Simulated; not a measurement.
## Pulling apart: apex to apex contact, between Pd (111) faces with pyramids

Aim: conductance and force as the electrodes are drawn apart.

The experiment to be reproduced. The histogram of clean palladium break junctions peaks at about 1.8 G0 for a one-atom contact (Csonka et al., Phys. Rev. Lett. (2004), arXiv:cond-mat/0404538).

Main program and level: unnamed code; DFT PBE, plane waves, PAW; relaxation of a junction, electrodes held but for their tips, in the first sound run; inputs show where later runs differ.

## (1) The starting structure

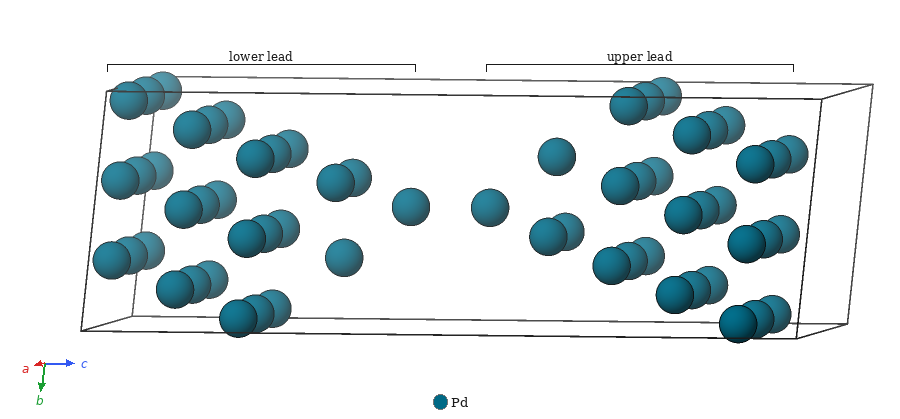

The cell as given, from the side, with the c axis across the page (palladium blue).

The cell holds 62 atoms: 62 Pd. Its edges and angles: a = 8.358 Å, b = 8.358 Å, c = 22.662 Å, α = 90.0°, β = 90.0°, γ = 60.0°. Electrodes: Pd (111) 3x3 face with a four-atom pyramid; the apex atoms were set 2.507 Å apart. Regions: lower lead, 31 atoms (31 Pd); upper lead, 31 atoms (31 Pd). The structure is stacked along c, and the current runs across the ab planes.

## (2) Relaxing the junction, displacement 0 Å

The electrodes' tips relax, while 54 atoms stay at the lead's spacing, so that the ends still repeat as a lead.

input.yaml reads:

```yaml
crystal:
  lattice:
    - [8.3580021536, 0.0, 0.0]
    - [4.1790010768, 7.2382421899, 0.0]
    - [0.0, 0.0, 22.6617747831]
  atoms:
    - { symbol: Pd, position: [0.722222222, 0.722222222, 0.0] }
    - { symbol: Pd, position: [0.722222222, 0.055555556, 0.0] }
    - { symbol: Pd, position: [0.722222222, 0.388888889, 0.0] }
    - { symbol: Pd, position: [0.055555556, 0.722222222, 0.0] }
    - { symbol: Pd, position: [0.055555556, 0.055555556, 0.0] }
    - { symbol: Pd, position: [0.055555556, 0.388888889, 0.0] }
    - { symbol: Pd, position: [0.388888889, 0.722222222, 0.0] }
    - { symbol: Pd, position: [0.388888889, 0.055555556, 0.0] }
    - { symbol: Pd, position: [0.388888889, 0.388888889, 0.0] }
    - { symbol: Pd, position: [0.833333333, 0.833333333, 0.100378725] }
    - { symbol: Pd, position: [0.833333333, 0.166666667, 0.100378725] }
    - { symbol: Pd, position: [0.833333333, 0.5, 0.100378725] }
    - { symbol: Pd, position: [0.166666667, 0.833333333, 0.100378725] }
    - { symbol: Pd, position: [0.166666667, 0.166666667, 0.100378725] }
    - { symbol: Pd, position: [0.166666667, 0.5, 0.100378725] }
    - { symbol: Pd, position: [0.5, 0.833333333, 0.100378725] }
    - { symbol: Pd, position: [0.5, 0.166666667, 0.100378725] }
    - { symbol: Pd, position: [0.5, 0.5, 0.100378725] }
    - { symbol: Pd, position: [0.944444444, 0.944444444, 0.20075745] }
    - { symbol: Pd, position: [0.944444444, 0.277777778, 0.20075745] }
    - { symbol: Pd, position: [0.944444444, 0.611111111, 0.20075745] }
    - { symbol: Pd, position: [0.277777778, 0.944444444, 0.20075745] }
    - { symbol: Pd, position: [0.277777778, 0.277777778, 0.20075745] }
    - { symbol: Pd, position: [0.277777778, 0.611111111, 0.20075745] }
    - { symbol: Pd, position: [0.611111111, 0.944444444, 0.20075745] }
    - { symbol: Pd, position: [0.611111111, 0.277777778, 0.20075745] }
    - { symbol: Pd, position: [0.611111111, 0.611111111, 0.20075745] }
    - { symbol: Pd, position: [0.388888889, 0.388888889, 0.301136175] }
    - { symbol: Pd, position: [0.722222222, 0.388888889, 0.301136175] }
    - { symbol: Pd, position: [0.388888889, 0.722222222, 0.301136175] }
    - { symbol: Pd, position: [0.5, 0.5, 0.39448839] }
    - { symbol: Pd, position: [0.5, 0.5, 0.505132885] }
    - { symbol: Pd, position: [0.611111111, 0.611111111, 0.5984851] }
    - { symbol: Pd, position: [0.277777778, 0.611111111, 0.5984851] }
    - { symbol: Pd, position: [0.611111111, 0.277777778, 0.5984851] }
    - { symbol: Pd, position: [0.388888889, 0.388888889, 0.698863825] }
    - { symbol: Pd, position: [0.388888889, 0.722222222, 0.698863825] }
    - { symbol: Pd, position: [0.388888889, 0.055555556, 0.698863825] }
    - { symbol: Pd, position: [0.722222222, 0.388888889, 0.698863825] }
    - { symbol: Pd, position: [0.722222222, 0.722222222, 0.698863825] }
    - { symbol: Pd, position: [0.722222222, 0.055555556, 0.698863825] }
    - { symbol: Pd, position: [0.055555556, 0.388888889, 0.698863825] }
    - { symbol: Pd, position: [0.055555556, 0.722222222, 0.698863825] }
    - { symbol: Pd, position: [0.055555556, 0.055555556, 0.698863825] }
    - { symbol: Pd, position: [0.5, 0.5, 0.79924255] }
    - { symbol: Pd, position: [0.5, 0.833333333, 0.79924255] }
    - { symbol: Pd, position: [0.5, 0.166666667, 0.79924255] }
    - { symbol: Pd, position: [0.833333333, 0.5, 0.79924255] }
    - { symbol: Pd, position: [0.833333333, 0.833333333, 0.79924255] }
    - { symbol: Pd, position: [0.833333333, 0.166666667, 0.79924255] }
    - { symbol: Pd, position: [0.166666667, 0.5, 0.79924255] }
    - { symbol: Pd, position: [0.166666667, 0.833333333, 0.79924255] }
    - { symbol: Pd, position: [0.166666667, 0.166666667, 0.79924255] }
    - { symbol: Pd, position: [0.611111111, 0.611111111, 0.899621275] }
    - { symbol: Pd, position: [0.611111111, 0.944444444, 0.899621275] }
    - { symbol: Pd, position: [0.611111111, 0.277777778, 0.899621275] }
    - { symbol: Pd, position: [0.944444444, 0.611111111, 0.899621275] }
    - { symbol: Pd, position: [0.944444444, 0.944444444, 0.899621275] }
    - { symbol: Pd, position: [0.944444444, 0.277777778, 0.899621275] }
    - { symbol: Pd, position: [0.277777778, 0.611111111, 0.899621275] }
    - { symbol: Pd, position: [0.277777778, 0.944444444, 0.899621275] }
    - { symbol: Pd, position: [0.277777778, 0.277777778, 0.899621275] }
kpoints:
  mp_grid: { grid: [2, 2, 1] }
scf:
  occupations: { method: fermi_dirac, width: 0.1 }
hamiltonian:
  xc: pbe
relax:
  constraints:
    - { sites: [0, 1, 2, 3, 4, 5, 6, 7, 8, 9, 10, 11, 12, 13, 14, 15, 16, 17, 18, 19, 20, 21, 22, 23, 24, 25, 26, 35, 36, 37, 38, 39, 40, 41, 42, 43, 44, 45, 46, 47, 48, 49, 50, 51, 52, 53, 54, 55, 56, 57, 58, 59, 60, 61] }
  f_tol: 0.05
  max_steps: 45
```

Command:

```
> dft run input.yaml --threads 16 --pin off --max-ram 61440MiB --backend cuda --events-out ev --progress --plain --runs-dir out --max-vram 78GiB
```

Numbers of over 12 decimals in the logs are rounded to 6 here.

Output:

```text
Engine: dft, aarch64-unknown-linux-gnu
Pseudopotentials: kind: paw
Pseudopotential: Pd, paw, valence charge 18, recommended cutoff 420 eV (normal), Pd.paw
Functional definition: PBE
  parameter kappa = 0.804
  parameter beta = 0.066725
  exchange = pbe_x(kappa = kappa, mu = beta*pi^2/3)
  correlation = pbe_c(beta = beta)
[...]
Crystal: 62 atoms, lattice volume = 1370.975 Å³
Basis set: ecut = 420 eV, 26643 PW (Γ), exchange–correlation on 120×120×320 points (8 copies of the dense FFT grid, shifted against one another)
Bands: 670, of which v1, the nominal top of the filled ones, is band 558 counted from 1 (557 counted from 0)
Symmetry: 12 space group operations
Space group: P-3m1 (ITA 164), of the structure as read, at distance tolerance 1.1e-4 Å
k-points: 2 of 4
Non-local potential: Pd, projectors of the file, l = 0: 2, l = 1: 2, l = 2: 2, l = 3: 1
PAW form: soft (Blöchl's): semilocal exchange-correlation on the pseudo side does not see the compensation charge
PAW one-centre angular grid: Pd, 590 points (default); XC on 64 Gauss nodes
Initial density: superposition of atomic densities (neutral atoms: chi_scale 0, normalization atom), corrected by the library's trained network
Initial wavefunctions: pseudopotential atomic-orbital guess
[...]
Functional: x = pbe(κ = 0.804, μ = 0.219515), c = pbe(β = 0.066725)
SCF iter   1: F=—  HF=-432303.212675 eV  |F-HF|=—  |Δ(HF+E_count)|=         —  Δρ=1.77e-2  dr2=6.74e1  ethr=1.77e-3  ⟨swp⟩=6.0  Hψ=4542  notcnv=0  defer=120
preconditioner: auto → LDOS  [metal: Δε(μ)=0.022 eV  Ē_g=7.169 eV  σ=0.100 eV  W_gap=0.05  n_scr=426 (ndim 8)  ℏωp=25.0 eV  f_vac=0.266  D(μ)=129.37/eV (n_scr^D=1660)  β→1.0]
SCF iter   2: F=—  HF=-432302.702287 eV  |F-HF|=—  |Δ(HF+E_count)|=   5.10e-1  Δρ=4.47e-3  dr2=1.01e0  ethr=1.77e-3  ⟨swp⟩=2.0  Hψ=1563  notcnv=0  defer=131
[...]
SCF iter   9: F=-432302.730879 eV  HF=-432302.730885 eV  |F-HF|=6.62e-6  |Δ(HF+E_count)|=   2.55e-6  Δρ=1.40e-5  dr2=7.28e-6  ethr=5.60e-9  ⟨swp⟩=3.0  Hψ=3099  notcnv=0
SCF 1 converged in 9 iterations: F = -432302.730879 eV  dr2 = 7.28e-6
  greatest PAW one-centre occupation: 0.999 electrons in one spin orbital (limit 2), on the Pd atom at site 32 (counted from 0), in its partial waves of l = 0
relax step   1: F+E_penalty+E_count = -432302.73087867 eV  Δ(F+E_penalty+E_count) = +0.000e0 eV  max|allowed force component| = 4.506e-1 eV/Å  Δτ_max = 0.0000 Å  (9 SCF iters, dr2 threshold 6.25e-5 eV, accepted)
[...]
iter 1 solved again at ethr=1.40e-3 eV; its pass at ethr=3.10e-3 eV (dr2=1.56e1 eV) is discarded
SCF iter   1: F=—  HF=-432303.065605 eV  |F-HF|=—  |Δ(HF+E_count)|=         —  Δρ=1.37e-2  dr2=1.40e1  ethr=1.40e-3  ⟨swp⟩=1.0  Hψ=4546  notcnv=0  defer=139
preconditioner: auto → LDOS  [metal: Δε(μ)=0.006 eV  Ē_g=7.269 eV  σ=0.100 eV  W_gap=0.02  n_scr=426 (ndim 8)  ℏωp=25.0 eV  f_vac=0.270  D(μ)=135.05/eV (n_scr^D=1746)  β→1.0]
SCF iter   2: F=—  HF=-432302.876808 eV  |F-HF|=—  |Δ(HF+E_count)|=   1.89e-1  Δρ=4.78e-3  dr2=8.00e-1  ethr=1.25e-3  ⟨swp⟩=2.0  Hψ=1241  notcnv=0  defer=139
[...]
SCF iter  10: F=-432302.824762 eV  HF=-432302.824767 eV  |F-HF|=4.66e-6  |Δ(HF+E_count)|=   2.11e-6  Δρ=1.43e-5  dr2=4.99e-6  ethr=1.14e-9  ⟨swp⟩=3.5  Hψ=3155  notcnv=0
SCF 2 converged in 10 iterations: F = -432302.824762 eV  dr2 = 4.99e-6
  greatest PAW one-centre occupation: 0.999 electrons in one spin orbital (limit 2), on the Pd atom at site 33 (counted from 0), in its partial waves of l = 0
relax step   2: F+E_penalty+E_count = -432302.82476206 eV  Δ(F+E_penalty+E_count) = -9.388e-2 eV  max|allowed force component| = 3.421e-1 eV/Å  Δτ_max = 0.1277 Å  (10 SCF iters, dr2 threshold 1.27e-5 eV, accepted)
[...]
SCF iter   1: F=—  HF=-432302.876041 eV  |F-HF|=—  |Δ(HF+E_count)|=         —  Δρ=3.51e-3  dr2=8.25e-1  ethr=1.22e-3  ⟨swp⟩=3.5  Hψ=1739  notcnv=0  defer=139
[...]
SCF iter   8: F=-432302.876623 eV  HF=-432302.876628 eV  |F-HF|=5.39e-6  |Δ(HF+E_count)|=   2.20e-6  Δρ=1.38e-5  dr2=5.85e-6  ethr=6.55e-10  ⟨swp⟩=4.0  Hψ=3815  notcnv=0
SCF 3 converged in 8 iterations: F = -432302.876623 eV  dr2 = 5.85e-6
[...]
relax step   3: F+E_penalty+E_count = -432302.87662308 eV  Δ(F+E_penalty+E_count) = -5.186e-2 eV  max|allowed force component| = 8.149e-2 eV/Å  Δτ_max = 0.0410 Å  (8 SCF iters, dr2 threshold 7.31e-6 eV, accepted)
[...]
SCF 4 converged in 9 iterations: F = -432302.878314 eV  dr2 = 4.79e-8
[...]
relax step   4: F+E_penalty+E_count = -432302.87831434 eV  Δ(F+E_penalty+E_count) = -1.691e-3 eV  max|allowed force component| = 3.250e-2 eV/Å  Δτ_max = 0.0072 Å  (9 SCF iters, accepted)
SCF converged after 9 iterations
[...]
atoms:
    - { symbol: Pd, position: [0.722222, 0.722222, 0.0] }
    - { symbol: Pd, position: [0.722222, 0.055556, 0.0] }
    - { symbol: Pd, position: [0.722222, 0.388889, 0.0] }
    - { symbol: Pd, position: [0.055556, 0.722222, 0.0] }
    - { symbol: Pd, position: [0.055556, 0.055556, 0.0] }
    - { symbol: Pd, position: [0.055556, 0.388889, 0.0] }
    - { symbol: Pd, position: [0.388889, 0.722222, 0.0] }
    - { symbol: Pd, position: [0.388889, 0.055556, 0.0] }
    - { symbol: Pd, position: [0.388888889, 0.388889, 0.0] }
    - { symbol: Pd, position: [0.833333, 0.833333, 0.100379] }
    - { symbol: Pd, position: [0.833333, 0.166667, 0.100379] }
    - { symbol: Pd, position: [0.833333, 0.5, 0.100379] }
    - { symbol: Pd, position: [0.166667, 0.833333, 0.100379] }
    - { symbol: Pd, position: [0.166667, 0.166667, 0.100379] }
    - { symbol: Pd, position: [0.166667, 0.5, 0.100379] }
    - { symbol: Pd, position: [0.5, 0.833333, 0.100379] }
    - { symbol: Pd, position: [0.500000, 0.166667, 0.100379] }
    - { symbol: Pd, position: [0.5, 0.5, 0.100379] }
    - { symbol: Pd, position: [0.944444, 0.944444, 0.200757] }
    - { symbol: Pd, position: [0.944444, 0.277778, 0.200757] }
    - { symbol: Pd, position: [0.944444, 0.611111, 0.200757] }
    - { symbol: Pd, position: [0.277778, 0.944444, 0.200757] }
    - { symbol: Pd, position: [0.277778, 0.277778, 0.200757] }
    - { symbol: Pd, position: [0.277777778, 0.611111, 0.200757] }
    - { symbol: Pd, position: [0.611111, 0.944444, 0.200757] }
    - { symbol: Pd, position: [0.611111111, 0.277778, 0.200757] }
    - { symbol: Pd, position: [0.611111111, 0.611111, 0.200757] }
    - { symbol: Pd, position: [0.390409, 0.390409, 0.297478] }
    - { symbol: Pd, position: [0.719182, 0.390409, 0.297478] }
    - { symbol: Pd, position: [0.390409, 0.719182, 0.297478] }
    - { symbol: Pd, position: [0.5, 0.5, 0.392010] }
    - { symbol: Pd, position: [0.5, 0.5, 0.507611] }
    - { symbol: Pd, position: [0.609591, 0.609591, 0.602143] }
    - { symbol: Pd, position: [0.280818, 0.609591, 0.602143] }
    - { symbol: Pd, position: [0.609591, 0.280818, 0.602143] }
    - { symbol: Pd, position: [0.388888889, 0.388889, 0.698864] }
    - { symbol: Pd, position: [0.388889, 0.722222, 0.698864] }
    - { symbol: Pd, position: [0.388889, 0.055556, 0.698864] }
    - { symbol: Pd, position: [0.722222, 0.388889, 0.698864] }
    - { symbol: Pd, position: [0.722222, 0.722222, 0.698864] }
[...]
- { symbol: Pd, position: [0.166667, 0.5, 0.799243] }
    - { symbol: Pd, position: [0.166667, 0.833333, 0.799243] }
    - { symbol: Pd, position: [0.166667, 0.166667, 0.799243] }
    - { symbol: Pd, position: [0.611111111, 0.611111, 0.899621275] }
    - { symbol: Pd, position: [0.611111, 0.944444, 0.899621275] }
    - { symbol: Pd, position: [0.611111111, 0.277778, 0.899621275] }
    - { symbol: Pd, position: [0.944444, 0.611111, 0.899621275] }
    - { symbol: Pd, position: [0.944444, 0.944444, 0.899621275] }
    - { symbol: Pd, position: [0.944444, 0.277778, 0.899621275] }
    - { symbol: Pd, position: [0.277777778, 0.611111, 0.899621275] }
    - { symbol: Pd, position: [0.277778, 0.944444, 0.899621275] }
    - { symbol: Pd, position: [0.277778, 0.277778, 0.899621275] }
```

Run time: 3.5 s. Hardware: 1 × NVIDIA GB200 with 16 threads of Arm Neoverse V2, shared host; peak memory 1.6 GiB; 8.4 s of CPU time.

Step by step:

```csv
step,energy less that of the first step (eV),largest force component (eV/Å)
1,0.0000,0.4506
2,-0.0939,0.3421
3,-0.1457,0.0815
4,-0.1474,0.0325
```

The run keeps the 12 symmetry operations that it works with, so distortions that break them were not tested.

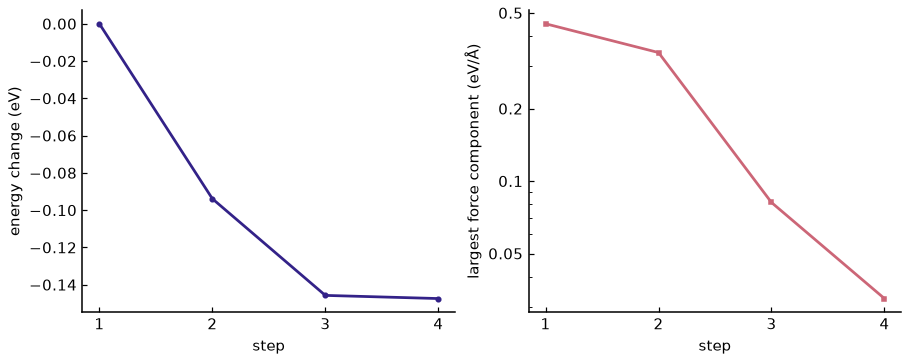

Energy and largest force along the relaxation.

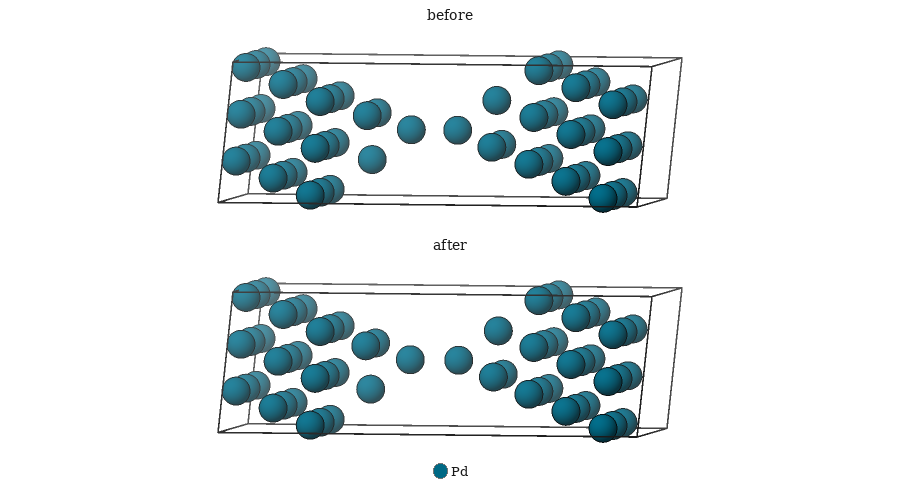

The structure before and after the relaxation, drawn at the same scale.

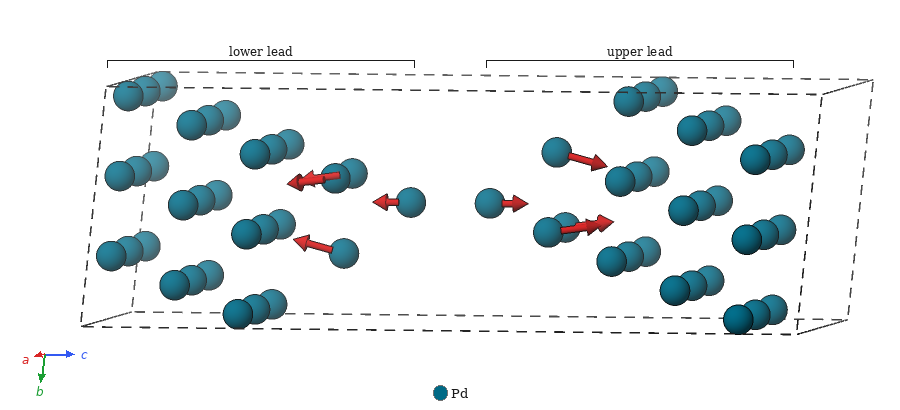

Displacements in the relaxation, exaggerated; the longest in the cell stands for 0.09 Å.

The atoms that moved most (Å):

```csv
atom,dx,dy,dz,length
Pd35,0.000,0.022,0.083,0.086
Pd34,0.019,-0.011,0.083,0.086
Pd33,-0.019,-0.011,0.083,0.086
Pd29,-0.019,0.011,-0.083,0.086
Pd28,0.019,0.011,-0.083,0.086
Pd30,0.000,-0.022,-0.083,0.086
Pd32,0.000,0.000,0.056,0.056
Pd31,0.000,0.000,-0.056,0.056
```

Numbers from this step:

* energy at zero smearing: -432300.7604 eV

The largest force component on a free atom ends at 0.032 eV/Å, under the limit of 0.05. The apex atoms end 2.62 Å apart.

(Continued in part 2 of 7.)

[Logs are printed without paths, hosts, clocks, repeated set-up lines and the standing remarks that a program may print on its own settings, such as how far it seeks lower states.]

[Hosts, paths, dates, database ids (printed as entryN), source tags and the programs' standing remarks are cut or masked in the printed files.]
